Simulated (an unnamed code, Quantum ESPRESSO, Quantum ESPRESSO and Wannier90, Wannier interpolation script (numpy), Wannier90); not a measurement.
**Co: anomalous Hall and Nernst conductivities from Wannier functions**

Aim: the intrinsic anomalous Hall and Nernst conductivities of Co, and how far they are converged.

Main program and level: Quantum ESPRESSO and Wannier90; PBE, plane waves, spinors with spin–orbit coupling; Wannier interpolation.

**What experiment says.** Anomalous Hall conductivity: 480 S/cm (counted along the magnetisation); hexagonal cobalt, as quoted in X. Wang, D. Vanderbilt, J. R. Yates and I. Souza, arXiv:0708.0858 (2007), Table II.

### 1. The structure

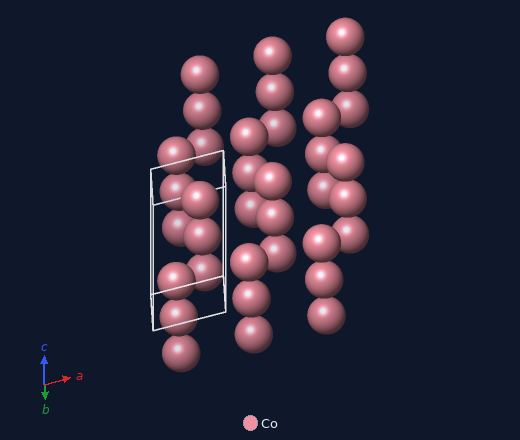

The cell as given, from a free direction (cobalt pink). 3×3×2 cells are drawn.

The cell is taken from the Crystallography Open Database. 

### 2. Self-consistent run

Without spin–orbit coupling the anomalous Hall conductivity of a collinear magnet vanishes, so the run uses two-component states. It also sets the energy scale for the windows of the Wannier step. With the coupling on, the direction of the moments lowers the symmetry and decides which components may be finite.

Starting order: parallel moments, majority spin along (0.00, 0.00, 1.00).

File scf.in:

```
&control
  calculation = 'scf', prefix = 'w', outdir = './tmp', pseudo_dir = './pseudo'
/
&system
  ibrav = 0, nat = 2, ntyp = 1
  ecutwfc = 82
  occupations = 'smearing', smearing = 'fd', degauss = 0.003675
  nbnd = 55
  noncolin = .true., lspinorb = .true.
  starting_magnetization(1) = 0.159, angle1(1) = 0.0000, angle2(1) = 0.0000
/
&electrons
  conv_thr = 1e-09, mixing_beta = 0.4, mixing_mode = 'plain', electron_maxstep = 100
/
CELL_PARAMETERS angstrom
 2.50740000 0.00000000 0.00000000
 -1.25370000 2.17147210 0.00000000
 0.00000000 0.00000000 4.06990000
ATOMIC_SPECIES
 Co 1.0 Co.upf
ATOMIC_POSITIONS crystal
 Co 0.33333333 0.66666667 0.25000000
 Co 0.66666667 0.33333333 0.75000000
K_POINTS automatic
 10 10 5 0 0 0
```

Started as:

```console
OMP_NUM_THREADS=1 mpirun -n 16 pw.x -nk 8 -in scf.in > scf.out
```

What it wrote:

```text
[excerpt: banner, timings and solver notes left out]
Program PWSCF v.7.5 starts
     bravais-lattice index     =            0
     lattice parameter (alat)  =       4.7383  a.u.
     unit-cell volume          =     149.5403 (a.u.)^3
     number of atoms/cell      =            2
     number of atomic types    =            1
     number of electrons       =        34.00
     number of Kohn-Sham states=           55
     kinetic-energy cutoff     =      82.0000  Ry
     charge density cutoff     =     328.0000  Ry
     scf convergence threshold =      1.0E-09
     mixing beta               =       0.4000
     number of iterations used =            8  plain     mixing
     Exchange-correlation= PBE
                           (   1   4   3   4   0   0   0)
     Noncollinear calculation with spin-orbit
     celldm(1)=   4.738299  celldm(2)=   0.000000  celldm(3)=   0.000000
     celldm(4)=   0.000000  celldm(5)=   0.000000  celldm(6)=   0.000000
     crystal axes: (cart. coord. in units of alat)
               a(1) = (   1.000000   0.000000   0.000000 )
               a(2) = (  -0.500000   0.866025   0.000000 )
               a(3) = (   0.000000   0.000000   1.623155 )
     reciprocal axes: (cart. coord. in units 2 pi/alat)
               b(1) = (  1.000000  0.577350 -0.000000 )
               b(2) = (  0.000000  1.154701  0.000000 )
               b(3) = (  0.000000 -0.000000  0.616084 )
     PseudoPot. # 1 for Co read from file:
     ./pseudo/Co.upf
     Pseudo is Norm-conserving + core correction, Zval = 17.0
     Generated using ONCVPSP code by D. R. Hamann
     atomic species   valence    mass     pseudopotential
     Co               17.00     1.00000     Co( 1.00)
     24 Sym. Ops., with inversion, found (12 have fractional translation)
   Cartesian axes
     site n.     atom                  positions (alat units)
         1        Co     tau(   1) = (  -0.0000000   0.5773503   0.4057889  )
         2        Co     tau(   2) = (   0.5000000   0.2886751   1.2173666  )
     number of k points=    42  Fermi-Dirac smearing, width (Ry)=  0.0037
                       cart. coord. in units 2pi/alat
        k(    1) = (   0.0000000   0.0000000   0.0000000), wk =   0.0020000
        k(    2) = (   0.0000000   0.0000000   0.1232168), wk =   0.0040000
        k(    3) = (   0.0000000   0.0000000   0.2464336), wk =   0.0040000
        k(    4) = (   0.0000000   0.1154701   0.0000000), wk =   0.0120000
        k(    5) = (   0.0000000   0.1154701   0.1232168), wk =   0.0240000
        k(    6) = (   0.0000000   0.1154701   0.2464336), wk =   0.0240000
        k(    7) = (   0.0000000   0.2309401   0.0000000), wk =   0.0120000
[... cut ...]
    16.0449  16.0883  16.6445  17.3541  17.4987  17.5758  17.7617  17.8322
    18.4004  19.4859  19.8335  19.8404  21.7086  22.7647  24.6447  24.6831
    25.3014  25.3520  29.9787  30.2021  30.4603  30.5629  32.7735  33.1686
    33.8105  34.0963  34.2722  34.6308  35.1247  35.4306  50.7846
          k = 0.3000 0.5196 0.1232 (  1873 PWs)   bands (ev):
   -77.2302 -77.2250 -75.3885 -75.3830 -41.5026 -41.4969 -41.0246 -41.0001
   -40.0105 -40.0057 -38.8606 -38.8517 -38.3836 -38.3509 -38.0622 -38.0537
    14.4536  14.6899  14.9328  14.9922  15.7713  15.7897  15.8158  15.8385
    16.1406  16.2524  16.6217  17.3224  17.3665  17.4518  17.5962  17.8820
    18.3868  19.4580  19.5747  19.9047  22.0026  23.0247  24.5835  25.0316
    25.1818  25.7265  27.9385  28.5195  30.1426  30.5719  30.8706  31.3330
    34.6206  34.8977  37.1491  37.3789  37.6433  37.9002  48.3932
          k = 0.3000 0.5196 0.2464 (  1878 PWs)   bands (ev):
   -77.2286 -77.2266 -75.3868 -75.3847 -41.5061 -41.4980 -41.0192 -41.0055
   -40.0090 -40.0055 -38.8618 -38.8528 -38.3879 -38.3547 -38.0626 -38.0411
    14.5719  14.6632  15.0795  15.1669  15.6476  15.8258  15.8793  15.8860
    16.3841  16.5959  16.6456  16.9221  16.9954  17.1860  17.7624  17.9021
    18.4528  18.8419  19.7629  19.9270  22.7533  23.6135  23.8370  24.4876
    26.0555  26.7341  27.0512  27.7178  28.4985  28.9359  29.0647  29.5006
    38.2968  38.4650  40.7451  40.9141  41.0361  41.1868  44.0857
     the Fermi energy is    18.7296 ev
!    total energy              =    -612.06221439 Ry
     estimated scf accuracy    <          2.4E-10 Ry
     smearing contrib. (-TS)   =      -0.00109530 Ry
     internal energy E=F+TS    =    -612.06111909 Ry
     The total energy is F=E-TS. E is the sum of the following terms:
     one-electron contribution =    -255.60642518 Ry
     hartree contribution      =     151.89868367 Ry
     xc contribution           =    -112.10201768 Ry
     ewald contribution        =    -396.25135990 Ry
     total magnetization       =    -0.00     0.00     3.38 Bohr mag/cell
     absolute magnetization    =     3.73 Bohr mag/cell
     convergence has been achieved in  10 iterations
     XML data file, charge density, pseudopotentials, collected wavefunctions
     Called by init_run:
     Called by electrons:
     Called by c_bands:
     Called by *egterg:
     Called by h_psi:
                                        0.00s GPU  (     227 calls)
     General routines
     Parallel routines
=------------------------------------------------------------------------------=
   JOB DONE.
=------------------------------------------------------------------------------=
=------------------------------------------------------------------------------=
   JOB DONE.
=------------------------------------------------------------------------------=
```

Wall time 25 s (16 MPI ranks of Arm Neoverse N1, shared host); 6.6 min of CPU time.

Read from the output:

| Property | Result |
| --- | --- |
| Fermi energy | 18.73 eV |
| magnetization | 0, 0, 3.38 μB |
| absolute magnetization | 3.73 μB |

Spin moment in the sphere by atom:

```tsv
atom	x (μB)	y (μB)	z (μB)	size
Co1	0.00	0.00	1.77	1.77
Co2	0.00	0.00	1.77	1.77
```

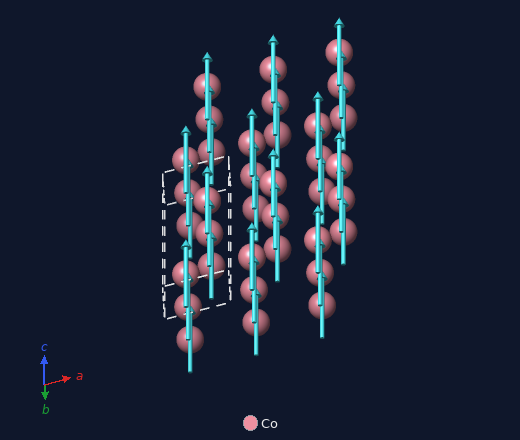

Spin moment in the sphere as arrows, the longest 1.77 μB. 3×3×2 cells are drawn.

The run ends ferromagnetic, in the typed pattern.

### 3. States along a path

A path that lies mostly off the mesh serves as the test of the interpolation.

File bands.in:

```
&control
  calculation = 'bands', prefix = 'w', outdir = './tmp', pseudo_dir = './pseudo', verbosity = 'low'
/
&system
  ibrav = 0, nat = 2, ntyp = 1
  ecutwfc = 82
  occupations = 'smearing', smearing = 'fd', degauss = 0.003675
  nbnd = 55
  noncolin = .true., lspinorb = .true.
  starting_magnetization(1) = 0.159, angle1(1) = 0.0000, angle2(1) = 0.0000
/
&electrons
  conv_thr = 1e-09, mixing_beta = 0.4, mixing_mode = 'plain', electron_maxstep = 100, diago_full_acc = .true.
/
CELL_PARAMETERS angstrom
 2.50740000 0.00000000 0.00000000
 -1.25370000 2.17147210 0.00000000
 0.00000000 0.00000000 4.06990000
ATOMIC_SPECIES
 Co 1.0 Co.upf
ATOMIC_POSITIONS crystal
 Co 0.33333333 0.66666667 0.25000000
 Co 0.66666667 0.33333333 0.75000000
K_POINTS crystal_b
6
 0.00000000 0.00000000 0.00000000 10
 0.50000000 -0.00000000 0.00000000 10
 0.33333333 0.33333333 0.00000000 10
 0.00000000 0.00000000 0.00000000 10
 0.00000000 0.00000000 0.50000000 10
 0.50000000 -0.00000000 0.50000000 10
```

Started as:

```console
OMP_NUM_THREADS=1 mpirun -n 16 pw.x -nk 8 -in bands.in > bands.out
```

What it wrote:

```text
[excerpt: banner, timings and solver notes left out]
[banner, memory and clock lines left out]
     bravais-lattice index     =            0
     lattice parameter (alat)  =       4.7383  a.u.
     unit-cell volume          =     149.5403 (a.u.)^3
     number of atoms/cell      =            2
     number of atomic types    =            1
     number of electrons       =        34.00
     number of Kohn-Sham states=           55
     kinetic-energy cutoff     =      82.0000  Ry
     charge density cutoff     =     328.0000  Ry
     Exchange-correlation= PBE
[...]
The potential is recalculated from file :
     ./tmp/w.save/charge-density
     Starting wfcs are   40 randomized atomic wfcs +   15 random wfcs
     Band Structure Calculation
MPI_ABORT was invoked on rank 12 in communicator MPI_COMM_WORLD
  Errorcode: 214
NOTE: invoking MPI_ABORT causes Open MPI to kill all MPI processes.
You may or may not see output from other processes, depending on
exactly when Open MPI kills them.
"abort". This may have caused other processes in the application to be
terminated by signals sent by prterun (as reported here).
"abort". This may have caused other processes in the application to be
terminated by signals sent by prterun (as reported here).
```

Wall time 12 s (16 MPI ranks).

The run ended with an error.

### 4. States on the Wannier mesh

This interface needs every point of a uniform mesh, without symmetry, and many empty states for the outer window.

File nscf.in:

```
&control
  calculation = 'nscf', prefix = 'w', outdir = './tmp', pseudo_dir = './pseudo', verbosity = 'low'
/
&system
  ibrav = 0, nat = 2, ntyp = 1
  ecutwfc = 82
  occupations = 'smearing', smearing = 'fd', degauss = 0.003675
  nbnd = 90
  noncolin = .true., lspinorb = .true.
  starting_magnetization(1) = 0.159, angle1(1) = 0.0000, angle2(1) = 0.0000
  nosym = .true., noinv = .true.
/
&electrons
  conv_thr = 1e-09, mixing_beta = 0.4, mixing_mode = 'plain', electron_maxstep = 100, diago_full_acc = .true.
/
CELL_PARAMETERS angstrom
 2.50740000 0.00000000 0.00000000
 -1.25370000 2.17147210 0.00000000
 0.00000000 0.00000000 4.06990000
ATOMIC_SPECIES
 Co 1.0 Co.upf
ATOMIC_POSITIONS crystal
 Co 0.33333333 0.66666667 0.25000000
 Co 0.66666667 0.33333333 0.75000000
K_POINTS crystal
144
 0.0000000000 0.0000000000 0.0000000000 0.00694444
 0.0000000000 0.0000000000 0.2500000000 0.00694444
 0.0000000000 0.0000000000 0.5000000000 0.00694444
 ... (the rest of the uniform mesh)
```

Started as:

```console
OMP_NUM_THREADS=1 mpirun -n 16 pw.x -nk 8 -in nscf.in > nscf.out
```

What it wrote:

```text
[excerpt: banner, timings and solver notes left out]
[banner, memory and clock lines left out]
     bravais-lattice index     =            0
     lattice parameter (alat)  =       4.7383  a.u.
     unit-cell volume          =     149.5403 (a.u.)^3
     number of atoms/cell      =            2
     number of atomic types    =            1
     number of electrons       =        34.00
     number of Kohn-Sham states=           90
     kinetic-energy cutoff     =      82.0000  Ry
     charge density cutoff     =     328.0000  Ry
     Exchange-correlation= PBE
[...]
Error in routine cdiaghg (278):
     S matrix not positive definite
 %%%%%%%%%%%%%%%%%%%%%%%%%%%%%%%%%%%%%%%%%%%%%%%%%%%%%%%%%%%%%%%%%%%%%%%%%%%%%%
     stopping ...
MPI_ABORT was invoked on rank 0 in communicator MPI_COMM_WORLD
  Errorcode: 278
NOTE: invoking MPI_ABORT causes Open MPI to kill all MPI processes.
You may or may not see output from other processes, depending on
exactly when Open MPI kills them.
"abort". This may have caused other processes in the application to be
terminated by signals sent by prterun (as reported here).
"abort". This may have caused other processes in the application to be
terminated by signals sent by prterun (as reported here).
```

Run time: 15 s. Hardware: 16 MPI ranks.

The run ended with an error.

The Davidson solver's overlap matrix lost its positive definiteness, a known stop of this solver when many empty states are asked for; the log doesn't name the cause. The step is repeated with the slower conjugate-gradient solver.

### 5. Non-self-consistent run

The step is run again.

Changes to nscf.in since step 4:

```diff
@@ -13,3 +13,3 @@
 &electrons
-  conv_thr = 1e-09, mixing_beta = 0.4, mixing_mode = 'plain', electron_maxstep = 100, diago_full_acc = .true.
+  conv_thr = 1e-09, mixing_beta = 0.4, mixing_mode = 'plain', electron_maxstep = 100, diago_full_acc = .true., diagonalization = 'cg'
 /
```

What it wrote:

```text
[excerpt: banner, timings and solver notes left out]
[banner, memory and clock lines left out]
     bravais-lattice index     =            0
     lattice parameter (alat)  =       4.7383  a.u.
     unit-cell volume          =     149.5403 (a.u.)^3
     number of atoms/cell      =            2
     number of atomic types    =            1
     number of electrons       =        34.00
     number of Kohn-Sham states=           90
     kinetic-energy cutoff     =      82.0000  Ry
     charge density cutoff     =     328.0000  Ry
[...]
Band Structure Calculation
     CG style diagonalization
     c_bands:  1 eigenvalues not converged
     c_bands:  2 eigenvalues not converged
     c_bands:  3 eigenvalues not converged
     c_bands:  2 eigenvalues not converged
     End of band structure calculation
     Number of k-points >= 100: set verbosity='high' to print the bands.
     the Fermi energy is    18.7270 ev
     (compare with:    18.7296 eV, computed in scf)
     XML data file, pseudopotentials, collected wavefunctions
                                        0.00s GPU  (   67852 calls)
                                        0.00s GPU  (   67852 calls)
```

It took 4 min on 16 MPI ranks.

### 6. The interface to Wannier90

Overlaps between neighbouring points give spreads and the position operator; the spin matrices serve the spin current.

File pw2wan.in:

```
&inputpp
  outdir = './tmp', prefix = 'w', seedname = 'w'
  write_mmn = .true., write_amn = .true., write_spn = .true., spn_formatted = .true.
/
```

Started as:

```console
OMP_NUM_THREADS=1 mpirun -n 16 pw2wannier90.x -in pw2wan.in > pw2wannier90.out
```

What it wrote:

```text
[excerpt: banner, timings and solver notes left out]
[banner, memory and clock lines left out]
     Reading nscf_save data
     ./tmp/w.save/
     IMPORTANT: XC functional enforced from input :
     Exchange-correlation= PBE
                           (   1   4   3   4   0   0   0)
     Any further DFT definition will be discarded
     Please, verify this is what you really want
     Reading collected, re-writing distributed wavefunctions
      Spin CASE ( non-collinear )
  Wannier mode is: standalone
  -----------------
  *** Reading nnkp
  -----------------
[...]
-0.000005    0.577353    0.405789  1  1  1    1.000000
[... cut ...]
  *** Compute  A projections
  Number of local k points =      144
  AMN calculated
  ---------------
  *** Compute  M
  ---------------
  Number of local k points =      144
  MMN calculated
  ------------------
  *** Compute  Spin
  ------------------
  Number of local k points =      144
  SPIN calculated
  *** Orbital terms are not computed
  *** SHC terms are not computed
  ----------------
  *** Write bands
  ----------------
  *** Plot info is not printed
  *** Parity info is not printed
  ------------
  *** Stop pp
  ------------
     Internal routines:
     Internal routines:
```

Run time: 34 s. Hardware: 16 MPI ranks; 8.9 min of CPU time.

(Continued in part 2 of 3.)

[Logs and program files are shortened in this print: banners, set-up blocks, solver, clock and traceback lines can be left out without a mark of their own.]

[Logs are printed without paths, hosts, clocks, repeated set-up lines and the standing remarks that a program may print on its own settings, such as how far it seeks lower states.]

[Hosts, paths, dates, database ids (printed as entryN), source tags and the programs' standing remarks are cut or masked in the printed files.]

[Where a cell is said to come from a database of computed structures, the database is the Materials Project.]

[Lattice constants of own cells that a recipe calls measured were typed without a cited source.]
